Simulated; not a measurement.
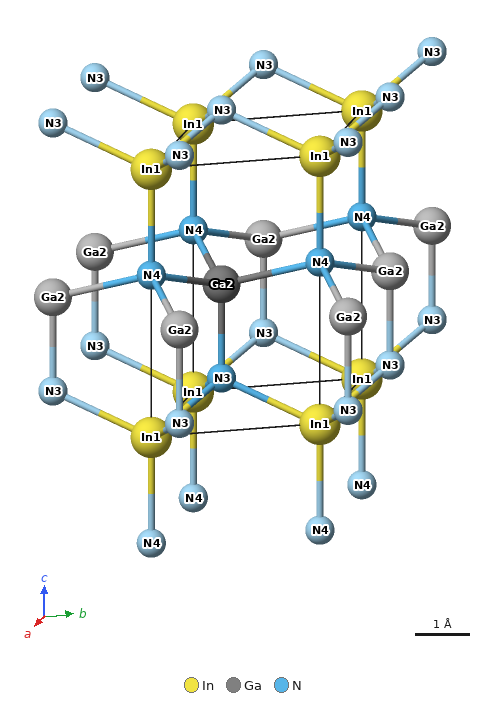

Figure 1. The input geometry (ball-and-stick view of the cell of the calculation, seen slightly off an axis; neighbours outside the cell are drawn fainter; atoms are numbered from 1 in the order of the input). Near neighbours in the crystal (not all of them lie inside the picture): In has 4 N at 2.05 Å; Ga has 4 N at 1.82 to 1.98 Å; N has 1 Ga at 1.82 Å and 3 In at 2.05 Å; N has 3 Ga at 1.98 Å and 1 In at 2.05 Å.

# Run report: InGaN₂, single-point calculation

InGaN₂ (P3m1, 4 atoms in the cell), computed with DFT PBEsol, scalar-relativistic, plane waves, PAW, PAW set soft_1, no spin polarisation.

The structure derives from a Materials Project entry. Figures and captions count atoms from 1; the log counts them from 0 in places.

## The input
```yaml
crystal:
  lattice:
    - [3.2867, 0.0, 0.0]
    - [-1.64335, 2.8463656946, 0.0]
    - [0.0, 0.0, 5.2072]
  atoms:
    - { symbol: In, position: [0.0, 0.0, 0.9971012173] }
    - { symbol: Ga, position: [0.6666666667, 0.3333333333, 0.4959017442] }
    - { symbol: "N", position: [0.6666666667, 0.3333333333, 0.1460468452] }
    - { symbol: "N", position: [0.0, 0.0, 0.6025491933] }
basis:
  ecutwfc: 520.0
kpoints:
  mp_grid: { grid: [12, 12, 6] }
hamiltonian:
  xc: pbesol
  pseudopotentials: { kind: paw, paw: { folder: soft_1 } }
scf:
  occupations: { method: gaussian, width: 0.03 }
output:
  forces: true
  stress: true
  eigenvalues: true
  write_density: true
  write_potential: true
  elf: true
  volumetric_format: npy
```

Machine: 1 thread of Intel Xeon @ 2.50GHz (Skylake/Cascade Lake), 32 GiB of memory available, shared host.

Command:
```bash
dft run input.yaml --threads 1 --pin off --max-ram 2048MiB --backend cpu --events-out ev --progress --plain --runs-dir out
```

## Output
```
Warning: [file] the record states the generating functional pbe (its physics header spells it `PBE`), which answers neither for hamiltonian.xc's functional nor for the pbesol family's — results may be inconsistent (PPs are generated against a specific XC)
Warning: [file] the record states the generating functional pbe (its physics header spells it `PBE`), which answers neither for hamiltonian.xc's functional nor for the pbesol family's — results may be inconsistent (PPs are generated against a specific XC)
Warning: [file] the record states the generating functional pbe (its physics header spells it `PBE`), which answers neither for hamiltonian.xc's functional nor for the pbesol family's — results may be inconsistent (PPs are generated against a specific XC)
Engine: dft, x86_64-unknown-linux-gnu
Pseudopotentials: kind: paw
Pseudopotential: In, paw, valence charge 13, recommended cutoff 420 eV (normal), [file]
Pseudopotential: Ga, paw, valence charge 13, recommended cutoff 420 eV (normal), [file]
Pseudopotential: N, paw, valence charge 5, recommended cutoff 420 eV (normal), [file]
Functional definition: PBEsol
  exchange = pbesol_x
  correlation = pbesol_c
Crystal: 4 atoms, lattice volume = 48.714 Å³
Basis set: ecut = 520 eV, 1303 PW (Γ), exchange–correlation on 50×50×80 points (8 copies of the dense FFT grid, shifted against one another)
Bands: 22, of which v1, the nominal top of the filled ones, is band 18 counted from 1 (17 counted from 0)
Symmetry: 6 space group operations
Space group: P3m1 (ITA 156), of the structure as read, at distance tolerance 3.7e-5 Å
k-points: 100 of 864 (time reversal used)
Non-local potential: In, projectors of the file, l = 0: 2, l = 1: 2, l = 2: 2, l = 3: 1
Non-local potential: Ga, projectors of the file, l = 0: 2, l = 1: 2, l = 2: 3, l = 3: 1
Non-local potential: N, projectors of the file, l = 0: 2, l = 1: 2, l = 2: 1
PAW form: soft (Blöchl's): semilocal exchange-correlation on the pseudo side does not see the compensation charge
PAW frozen core: In, regenerated for the run's functional, and the local potential with it (the file was generated under x = pbe(κ = 0.804, μ = 0.2195149727645171), c = pbe(β = 0.06672455060314922))
PAW frozen core: Ga, regenerated for the run's functional, and the local potential with it (the file was generated under x = pbe(κ = 0.804, μ = 0.2195149727645171), c = pbe(β = 0.06672455060314922))
PAW frozen core: N, regenerated for the run's functional, and the local potential with it (the file was generated under x = pbe(κ = 0.804, μ = 0.2195149727645171), c = pbe(β = 0.06672455060314922))
PAW one-centre angular grid: In, 590 points (default); XC on 64 Gauss nodes
PAW one-centre angular grid: Ga, 590 points (default); XC on 64 Gauss nodes
PAW one-centre angular grid: N, 110 points (default); XC on 64 Gauss nodes
Initial density: superposition of atomic densities (chi_scale 0.1, normalization cell, long waves kept (reshape's long-wave potential 0.05 eV rms))
Initial wavefunctions: pseudopotential atomic-orbital guess
Functional: x = pbesol(κ = 0.804, μ = 0.12345679012345678), c = pbesol(β = 0.046)
SCF iter   1: F=—  HF=-10027.480020 eV  |F-HF|=—  |Δ(HF+E_count)|=         —  Δρ=9.61e-2  dr2=4.82e0  ethr=3.10e-3  ⟨swp⟩=5.4  Hψ=9949  notcnv=0
preconditioner: auto → Resta (q_TF=auto, 2.594 Å⁻¹)  ε∞=4.9  [insulator: Δε(μ)=1.793 eV  Ē_g=16.267 eV  σ=0.030 eV  W_gap=1.00  n_scr=22 (ndim 8)  ℏωp=31.9 eV  f_vac=0.000  D(μ)=0.00/eV (n_scr^D=0)  ε∞_Penn≈4.9]
SCF iter   2: F=—  HF=-10026.279165 eV  |F-HF|=—  |Δ(HF+E_count)|=    1.20e0  Δρ=4.00e-2  dr2=4.59e-1  ethr=3.10e-3  ⟨swp⟩=2.9  Hψ=5405  notcnv=0
SCF iter   3: F=—  HF=-10026.196890 eV  |F-HF|=—  |Δ(HF+E_count)|=   8.23e-2  Δρ=1.69e-2  dr2=1.05e-1  ethr=1.28e-3  ⟨swp⟩=2.0  Hψ=2608  notcnv=0
SCF iter   4: F=—  HF=-10026.175344 eV  |F-HF|=—  |Δ(HF+E_count)|=   2.15e-2  Δρ=2.91e-3  dr2=4.75e-3  ethr=2.90e-4  ⟨swp⟩=3.0  Hψ=4372  notcnv=0
SCF iter   5: F=—  HF=-10026.174185 eV  |F-HF|=—  |Δ(HF+E_count)|=   1.16e-3  Δρ=2.05e-3  dr2=1.38e-3  ethr=1.32e-5  ⟨swp⟩=2.0  Hψ=4379  notcnv=0
SCF iter   6: F=—  HF=-10026.174592 eV  |F-HF|=—  |Δ(HF+E_count)|=   4.07e-4  Δρ=7.94e-4  dr2=2.86e-4  ethr=3.85e-6  ⟨swp⟩=2.0  Hψ=3789  notcnv=0
SCF iter   7: F=—  HF=-10026.174614 eV  |F-HF|=—  |Δ(HF+E_count)|=   2.27e-5  Δρ=2.20e-4  dr2=2.26e-5  ethr=7.96e-7  ⟨swp⟩=2.1  Hψ=3513  notcnv=0
SCF iter   8: F=—  HF=-10026.174613 eV  |F-HF|=—  |Δ(HF+E_count)|=   1.85e-6  Δρ=6.99e-5  dr2=2.36e-6  ethr=6.27e-8  ⟨swp⟩=2.7  Hψ=3901  notcnv=0
SCF iter   9: F=—  HF=-10026.174615 eV  |F-HF|=—  |Δ(HF+E_count)|=   2.51e-6  Δρ=2.33e-5  dr2=2.46e-7  ethr=6.55e-9  ⟨swp⟩=2.0  Hψ=3750  notcnv=0
SCF iter  10: F=-10026.174615 eV  HF=-10026.174615 eV  |F-HF|=4.62e-10  |Δ(HF+E_count)|=   1.46e-7  Δρ=5.19e-6  dr2=1.10e-8  ethr=2.78e-10  ⟨swp⟩=9.3  Hψ=15684  notcnv=0
SCF 1 converged in 10 iterations: F = -10026.174615 eV  dr2 = 1.10e-8
  greatest PAW one-centre occupation: 0.995 electrons in one spin orbital (limit 2), on the Ga atom at site 1 (counted from 0), in its partial waves of l = 2
```

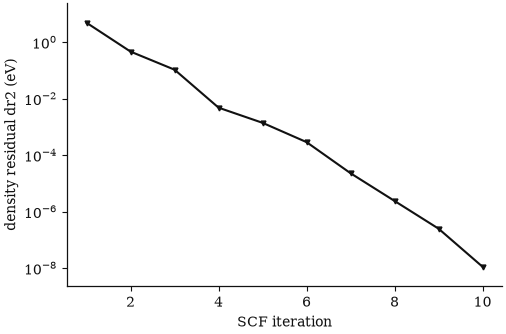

Figure 2. Convergence of the self-consistent field: density residual dr2 against the SCF iteration. The residual falls at every step.

```
SCF converged after 10 iterations
Free energy (F): -10026.174615 eV
Harris-Foulkes:  -10026.174615 eV  (|F-HF|=4.62e-10)
Internal energy: -10026.174615 eV  (E = F + TS)
E sigma→0 (E₀):  -10026.174615 eV
Fermi energy:    11.579922 eV
--- Per-component energies (eV) ---
  E_band       = 38.777666
  E_kinetic    = 596.145394
  E_local      = -2502.086535  (includes V_loc(G=0)·N_el)
  E_nonlocal   = 312.483090
  E_hartree    = 1333.978346
  E_xc         = -323.420934
  E_vxc        = -297.427070  (∫ρ·V_xc dr)
  E_paw        = -6344.820052  (= ΣΔE_a)
  E_vpaw       = -738.296093  (= ΣTr[D̂ρ^β])
  E_aug_tail   = -0.000077  (compensation charges beyond the density's cutoff)
  E_ewald      = -3099.608926
  E_core_change = 1.155080  (= ΣΔE_core)
  E_smearing   = -0.000000  (= −TS)
  E_closure    = -0.000000  (closes the sum)
  Σ components = -10026.174615   (vs F -10026.174615, Δ=0.00e0)
--- Forces (eV/Å), atoms counted from 1 ---
  atom   1  In     0.00000000     0.00000000     0.37780430
  atom   2  Ga     0.00000000     0.00000000     0.96645092
  atom   3  N      0.00000000     0.00000000    -0.68858396
  atom   4  N      0.00000000     0.00000000    -0.65566150
  max |Σ_I F_I| component: 9.75e-6 eV/Å
--- Stress (GPa, compression-positive) ---
       13.928916       0.000000      -0.000000
        0.000000      13.928916       0.000000
        0.000000       0.000000      29.979233
  P = ⅓ Tr σ = 19.2790 GPa (192.790 kbar)
--- Band table (eV; the first three rows and the last of 100) ---
  k-point 0: bands = ["-4.9841", "-4.3616", "-2.5869", "-2.5764", "-2.5764", "-2.4119", "-2.4119", "-2.2525", "-2.2525", "-1.7879", "-1.7879", "-0.2983", "3.9885", "9.6976", "9.6976", "10.9377", "11.1849", "11.1849", "11.9742", "14.7470", "19.3063", "20.4507"]
  k-point 1: bands = ["-4.9203", "-4.3543", "-2.5766", "-2.5766", "-2.5565", "-2.4234", "-2.4234", "-2.2397", "-2.2397", "-1.7898", "-1.7898", "-0.6861", "4.5635", "9.7647", "9.7647", "10.1023", "11.1117", "11.1117", "12.7240", "14.7661", "19.0921", "20.4445"]
  k-point 2: bands = ["-4.7791", "-4.3418", "-2.5758", "-2.5758", "-2.4452", "-2.4452", "-2.4273", "-2.2161", "-2.2161", "-1.7940", "-1.7940", "-1.4152", "5.8400", "8.8156", "9.9274", "9.9274", "10.9365", "10.9365", "13.6441", "14.8092", "18.5699", "20.4574"]
  k-point 99: bands = ["-4.5156", "-4.0119", "-2.4829", "-2.4711", "-2.4555", "-2.3515", "-2.1657", "-2.0549", "-1.9406", "-1.8704", "-0.4265", "0.4614", "4.6666", "5.3106", "6.6468", "7.2197", "9.2899", "9.9061", "17.0729", "17.2915", "17.4067", "18.5169"]
```

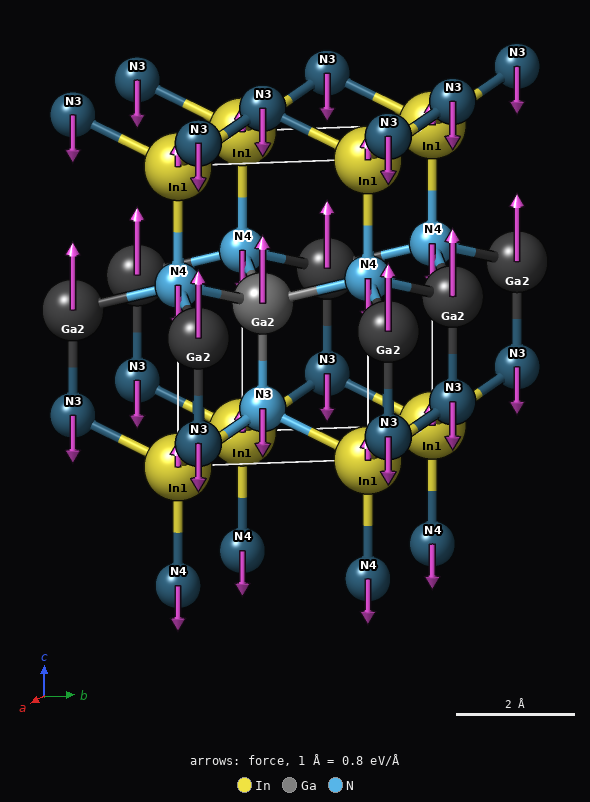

Figure 3. Forces on the atoms as pink arrows (ball-and-stick view of the cell of the calculation, seen slightly off an axis; neighbours outside the cell are drawn fainter; atoms are numbered from 1 in the order of the input). The largest act on Ga2 (0.97 eV/Å); N3 (0.69 eV/Å); N4 (0.66 eV/Å); In1 (0.38 eV/Å). The geometry is not a stationary point of this energy.

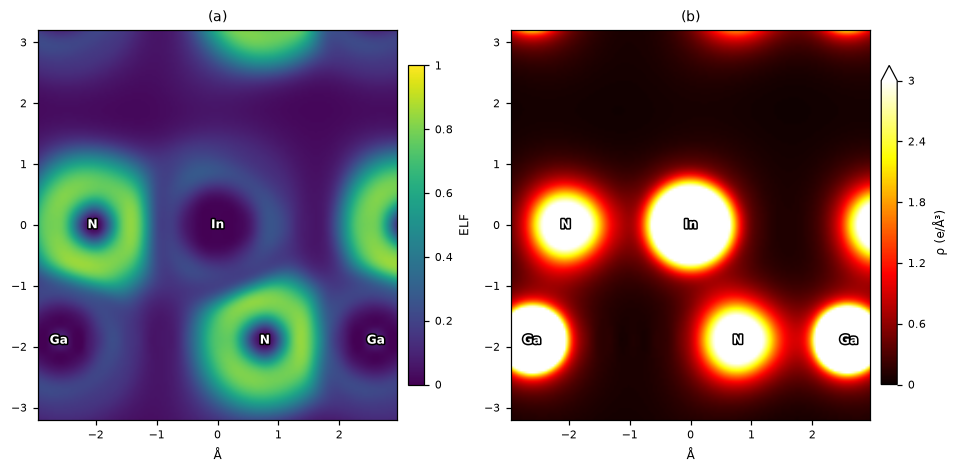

Figure 4. (a) ELF; (b) valence charge density (pseudo) on the (110) plane of the conventional cell. Ga–N (1.82 Å): ρ at the midpoint is about 0.94 e/Å³; the ELF is about 0.50 at the midpoint. In–N (2.05 Å): ρ at the midpoint is about 0.7 e/Å³; the ELF is about 0.25 at the midpoint. Ga–N (1.98 Å): ρ is about 0.69 e/Å³ halfway; the ELF is about 0.45 at the midpoint. Away from the nuclei the density in this plane falls to 0.03 e/Å³ at its lowest. The fields are those of the smooth PAW valence density.

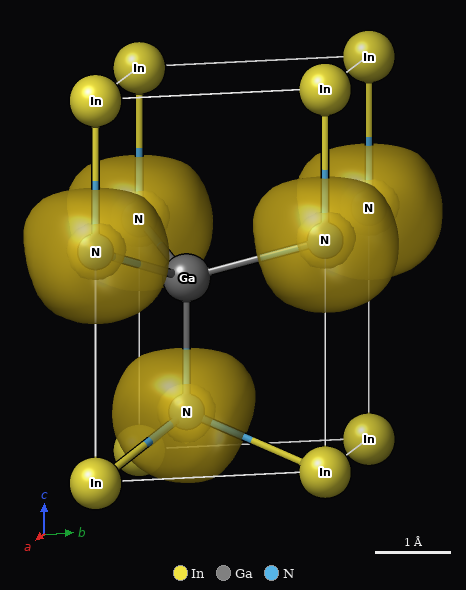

Figure 5. Isosurface of the ELF at 0.6 (yellow), seen slightly off an axis. Core shells and regions of very low density are left out. Sticks mark near contacts. The outline is the cell set on symmetry axes. Values along the shortest contacts: Ga–N (1.82 Å): the ELF is about 0.50 at the midpoint. In–N (2.05 Å): the ELF is about 0.25 at the midpoint.

## Key numbers

| quantity | value |
| --- | --- |
| outcome | converged |
| space group (tolerance 0.01 Å) | P3m1 (156) |
| electrons treated | 36 |
| free energy | −10026.1746 eV |
| Fermi energy | 11.580 eV |
| gap on the k-point mesh | 0.79 eV |
| pressure | 19.28 GPa |
| largest force (length of the vector) | 0.966 eV/Å |
| wall time | 21 s |
| peak memory | 0.49 GiB |

## Remarks

Warnings of the run: the PAW datasets were made with another functional.
